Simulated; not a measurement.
# Lattice thermal conductivity of GaN from first principles

GaN in the hexagonal space group P6₃mc; a = 3.152 Å and c = 5.138 Å. LDA force constants from the program, at the computed lattice constants; third-order terms from a 3 × 3 × 2 supercell, between atoms up to 3.8 Å apart, 19 × 19 × 9 phonon wavevectors.

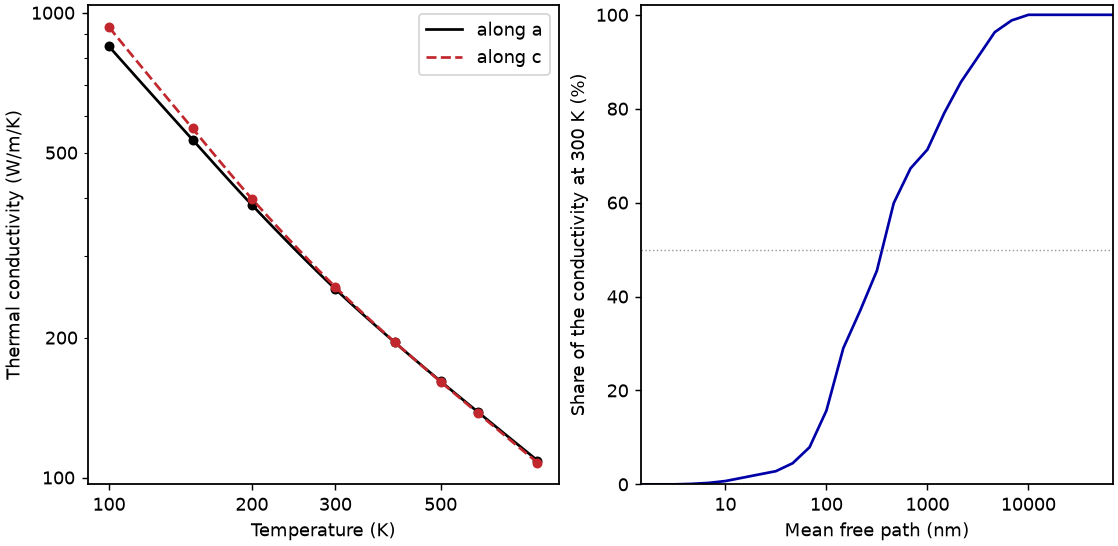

At 300 K the lattice conducts 250 W/m/K along a and 260 W/m/K along c. From 300 K up the conductivity along a falls as T to the power −0.86, near but not exactly 1/T. In the relaxation-time approximation half of the heat at 300 K is carried by phonons with mean free paths under 350 nm. A film or grain of 400 nm would therefore conduct clearly worse than the bulk. Steps at the longest paths come from the finite mesh of wavevectors. Heat carried by coherences between modes is counted too, which can flatten the curve where phonons are strongly damped. Three-phonon scattering and scattering by natural isotopes are included, solved beyond the relaxation-time approximation. Four-phonon processes, which would lower the values, aren't included, nor are surfaces and defects, which limit real samples at low temperature.

The run (finite-displacement phonons and thermal conductivity, LDA, GaN, 4 atoms in the unit cell, k-mesh 9×9×4, cutoff 420 eV, supercell 3×3×2, third-order supercell 3×3×2, dense mesh 19×19×9) took 9.4 min on 1 × NVIDIA GB200 with 18 threads of Arm Neoverse V2, shared host.
